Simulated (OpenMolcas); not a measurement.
# Multiconfigurational calculation for Pr³⁺

Pr³⁺, among 8 point charges of −1 e at 2.94 Å, cube (Oh), whose field is part of the energies. Computed at this level: state-averaged SS-CASPT2, IPEA shift 0.25, imaginary shift 0.1 hartree, closed shells 5s 5p correlated, active space 2 electrons in the shell 4f, basis ANO-RCC-VDZP, DKH2 scalar Hamiltonian, spin-orbit coupling by RASSI with atomic mean-field integrals (OpenMolcas).

### Input file
```
&GATEWAY
Coord
1

Pr 0.0 0.0 0.0
Basis=ANO-RCC-VDZP
Group=XYZ
NoMove
AngMom=0.0 0.0 0.0
AMFI
XField
4 Angstrom 0
1.697410 1.697410 1.697410 -1.000000
1.697410 1.697410 -1.697410 -1.000000
1.697410 -1.697410 1.697410 -1.000000
1.697410 -1.697410 -1.697410 -1.000000
&SEWARD
&RASSCF
FileOrb=start.orb
Symmetry=1
Spin=3
nActEl=2 0 0
Inactive=15 12
Ras2=0 7
CIRoot=21 21 1
SDav=21
CIMx=300
Iter=120 100
PrWF=0.3
OrbListing=Nothing
MaxOrb=0
>>> COPY $Project.JobIph JOB001
&RASSCF
FileOrb=start.orb
Symmetry=1
Spin=1
nActEl=2 0 0
Inactive=15 12
Ras2=0 7
CIRoot=28 28 1
SDav=28
CIMx=300
Iter=120 100
PrWF=0.3
OrbListing=Nothing
MaxOrb=0
CIOnly
>>> COPY $Project.JobIph JOB002
&RASSI
NrOfJobIphs=2 21 27
1 2 3 4 5 6 7 8 9 10 11 12 13 14 15 16 17 18 19 20 21
1 2 3 4 5 6 7 8 9 10 11 12 13 14 15 16 17 18 19 20 21 22 23 24 25 26 27
IphNames
JOB001
JOB002
EJob
SpinOrbit
DIPRint=1.0
SOCoupling=1000.0
Subsets=2
Property=9
'ANGMOM' 1 'ANGMOM' 2 'ANGMOM' 3 'MLTPL  1' 1 'MLTPL  1' 2 'MLTPL  1' 3
'AMFI' 1 'AMFI' 2 'AMFI' 3
SOProperty=3
'ANGMOM' 1 'ANGMOM' 2 'ANGMOM' 3
>>> COPY JOB001 $Project.JobIph
&CASPT2
Multistate=21 1 2 3 4 5 6 7 8 9 10 11 12 13 14 15 16 17 18 19 20 21
NoMult
Frozen=14 9
IPEA=0.25
Imaginary=0.1
MaxIter=60
WThr=0.0 0.3 0.05
PrWF=0.5
NoMix
>>> COPY JOB002 $Project.JobIph
&CASPT2
Multistate=27 1 2 3 4 5 6 7 8 9 10 11 12 13 14 15 16 17 18 19 20 21 22
23 24 25 26 27
NoMult
Frozen=14 9
IPEA=0.25
Imaginary=0.1
MaxIter=60
WThr=0.0 0.3 0.05
PrWF=0.5
NoMix
```

The file start.orb holds starting orbitals from an earlier step. A driver script formed the levels outside the program, from RASSI's spin-orbit matrix and the CASPT2 energies (for multi-state variants, the effective Hamiltonian), averaged over the components of each term or state. The log and the time are those of the CASPT2 step.

Run as:
```bash
OMP_NUM_THREADS=1 MOLCAS_MEM=2252 MOLCAS_PROJECT=a pymolcas a.inp > a.log  # once for each step of the input, in one work folder
```

### Log (extracts)
```
--- CASPT2 ---
Orbital specifications:
      -----------------------

      Symmetry species                           1   2
                                                ag  au
      Frozen orbitals                           14   9
      Inactive orbitals                          1   3
      Active orbitals                            0   7
      Secondary orbitals                        21  13
      Deleted orbitals                           0   0
      Number of basis functions                 36  32
Type of calculation                        SS-CASPT2
      Fock operator                              state-specific
      IPEA shift                                 0.25
      Real shift                                 0.00
      Imaginary shift                            0.10
      The input orbitals will be transformed to quasi-canonical
Reference energy:       -9232.8053003689
      E2 (Non-variational):      -0.2009163415
      Shift correction:          -0.0002030465
      E2 (Variational):          -0.2011193879
      Total energy:           -9233.0064197569
      Residual norm:              0.0000007920
      Reference weight:           0.94268
      Contributions to the CASPT2 correlation energy
      Active & Virtual Only:         -0.0033894945
      One Inactive Excited:          -0.0514156598
      Two Inactive Excited:          -0.1461111871
Reference energy:       -9232.8053003689
      E2 (Non-variational):      -0.2009274468
      Shift correction:          -0.0002031146
      E2 (Variational):          -0.2011305614
      Total energy:           -9233.0064309303
      Residual norm:              0.0000007925
      Reference weight:           0.94267
      Contributions to the CASPT2 correlation energy
      Active & Virtual Only:         -0.0033894944
      One Inactive Excited:          -0.0514267627
      Two Inactive Excited:          -0.1461111896
::    CASPT2 Root  1     Total energy:  -9233.00641976
::    CASPT2 Root  2     Total energy:  -9233.00643093
::    CASPT2 Root  3     Total energy:  -9233.00655339
::    CASPT2 Root  4     Total energy:  -9233.00612370
::    CASPT2 Root  5     Total energy:  -9233.00602697
::    CASPT2 Root  6     Total energy:  -9233.00593181
::    CASPT2 Root  7     Total energy:  -9233.00592813
::    CASPT2 Root  8     Total energy:  -9233.00592414
::    CASPT2 Root  9     Total energy:  -9233.00576309
::    CASPT2 Root 10     Total energy:  -9233.00586591
::    CASPT2 Root 11     Total energy:  -9233.00586519
::    CASPT2 Root 12     Total energy:  -9232.98372577
::    CASPT2 Root 13     Total energy:  -9232.98383007
::    CASPT2 Root 14     Total energy:  -9232.98383893
::    CASPT2 Root 15     Total energy:  -9232.98382647
::    CASPT2 Root 16     Total energy:  -9232.98433749
::    CASPT2 Root 17     Total energy:  -9232.98433470
::    CASPT2 Root 18     Total energy:  -9232.98434975
::    CASPT2 Root 19     Total energy:  -9232.89809913
::    CASPT2 Root 20     Total energy:  -9232.89785767
::    CASPT2 Root 21     Total energy:  -9232.89806909
--- CASPT2 ---
Orbital specifications:
      -----------------------

      Symmetry species                           1   2
                                                ag  au
      Frozen orbitals                           14   9
      Inactive orbitals                          1   3
      Active orbitals                            0   7
      Secondary orbitals                        21  13
      Deleted orbitals                           0   0
      Number of basis functions                 36  32
Type of calculation                        SS-CASPT2
      Fock operator                              state-specific
      IPEA shift                                 0.25
      Real shift                                 0.00
      Imaginary shift                            0.10
      The input orbitals will be transformed to quasi-canonical
Reference energy:       -9232.7742451476
      E2 (Non-variational):      -0.2017101955
      Shift correction:          -0.0002768150
      E2 (Variational):          -0.2019870105
      Total energy:           -9232.9762321581
      Residual norm:              0.0000002252
      Reference weight:           0.94087
      Contributions to the CASPT2 correlation energy
      Active & Virtual Only:         -0.0058988137
      One Inactive Excited:          -0.0497626566
      Two Inactive Excited:          -0.1460487252
Reference energy:       -9232.7742451476
      E2 (Non-variational):      -0.2015739534
      Shift correction:          -0.0002673965
      E2 (Variational):          -0.2018413499
      Total energy:           -9232.9760864975
      Residual norm:              0.0000001887
      Reference weight:           0.94110
      Contributions to the CASPT2 correlation energy
      Active & Virtual Only:         -0.0058363305
      One Inactive Excited:          -0.0496952138
      Two Inactive Excited:          -0.1460424092
::    CASPT2 Root  1     Total energy:  -9232.97623216
::    CASPT2 Root  2     Total energy:  -9232.97608650
::    CASPT2 Root  3     Total energy:  -9232.97623775
::    CASPT2 Root  4     Total energy:  -9232.97571240
::    CASPT2 Root  5     Total energy:  -9232.97564562
::    CASPT2 Root  6     Total energy:  -9232.97788417
::    CASPT2 Root  7     Total energy:  -9232.97774944
::    CASPT2 Root  8     Total energy:  -9232.97885571
::    CASPT2 Root  9     Total energy:  -9232.97479578
::    CASPT2 Root 10     Total energy:  -9232.92512381
::    CASPT2 Root 11     Total energy:  -9232.92513600
::    CASPT2 Root 12     Total energy:  -9232.92494060
::    CASPT2 Root 13     Total energy:  -9232.92505659
::    CASPT2 Root 14     Total energy:  -9232.92508727
::    CASPT2 Root 15     Total energy:  -9232.89876523
::    CASPT2 Root 16     Total energy:  -9232.89864668
::    CASPT2 Root 17     Total energy:  -9232.89589987
::    CASPT2 Root 18     Total energy:  -9232.89589517
::    CASPT2 Root 19     Total energy:  -9232.89586624
::    CASPT2 Root 20     Total energy:  -9232.90011736
::    CASPT2 Root 21     Total energy:  -9232.89844750
::    CASPT2 Root 22     Total energy:  -9232.89866882
::    CASPT2 Root 23     Total energy:  -9232.89866565
::    CASPT2 Root 24     Total energy:  -9232.89769988
::    CASPT2 Root 25     Total energy:  -9232.89697173
::    CASPT2 Root 26     Total energy:  -9232.89781601
::    CASPT2 Root 27     Total energy:  -9232.89866755
```

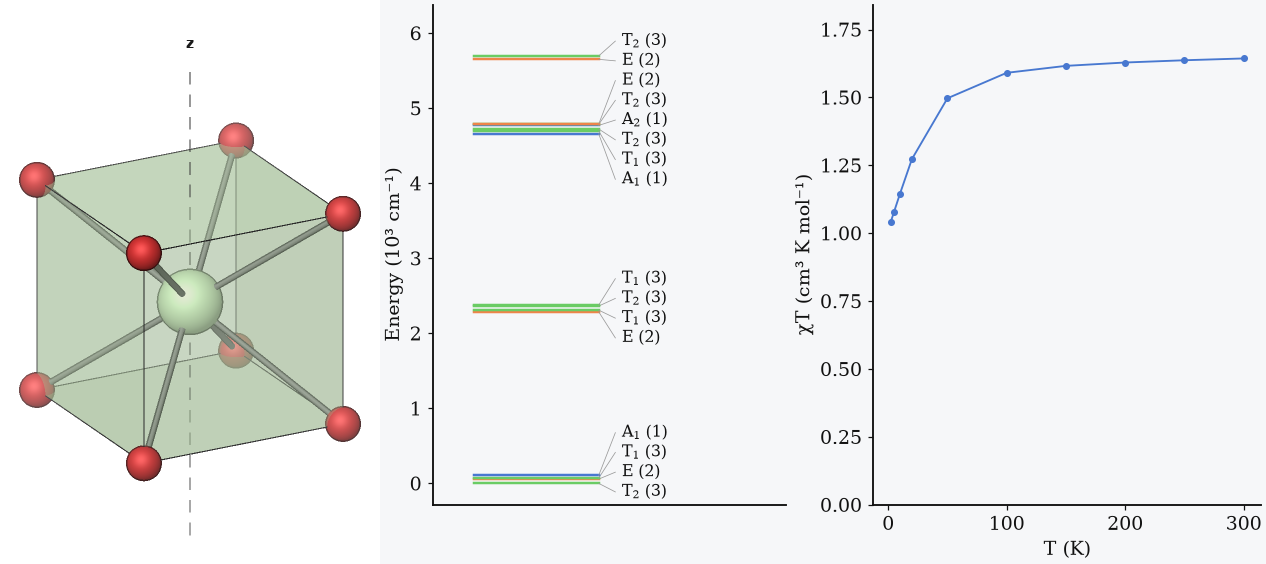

Fig. 1: Pr³⁺ (4f²) among 8 point charges of −1 e at 2.94 Å, arranged as: cube (Oh), with its levels and susceptibility. Labels give the representation in O, Td, D4 or D3 as the site allows (double group for half-integer spin) where it could be assigned and, in brackets, the degeneracy; spin-free states, where drawn, share the zero of the spin-orbit levels. Powder susceptibility by Van Vleck's formula. The ground level is T₂, 3-fold degenerate, 97 % from states of spin multiplicity 3 (of the 28 states of multiplicity 1, 27 enter the spin-orbit step), effective J = 4.00, with |mJ| = 3 the largest share (58 %). The next level lies at 57 cm⁻¹ (E). The lowest J multiplet spreads over 106 cm⁻¹. χT is 1.04 cm³ K mol⁻¹ at 2 K and 1.64 at 300 K, an effective moment of 3.63 μB.

### Key numbers

- outcome: converged; degenerate states are split by up to 243 cm⁻¹
- energy of the lowest spin-free term: −9233.00647 hartree
- energy of the lowest spin-orbit level: −9233.01859 hartree
- CASPT2 correlation energy: −0.2012 hartree
- largest spread among components of a term: 242.8 cm⁻¹
- lowest reference weight: 0.926
- hardware: 1 thread of Arm Neoverse V1, 24 GiB of memory available, shared host
- wall time: 11 s

### Notes

The components of ¹T1, which symmetry makes degenerate, are split by 243 cm⁻¹ in CASPT2, and those of 2 more by over 50 cm⁻¹. This is an artefact; the levels of such states rest on averages and are uncertain by about as much. Caveats: point charges have no covalency.
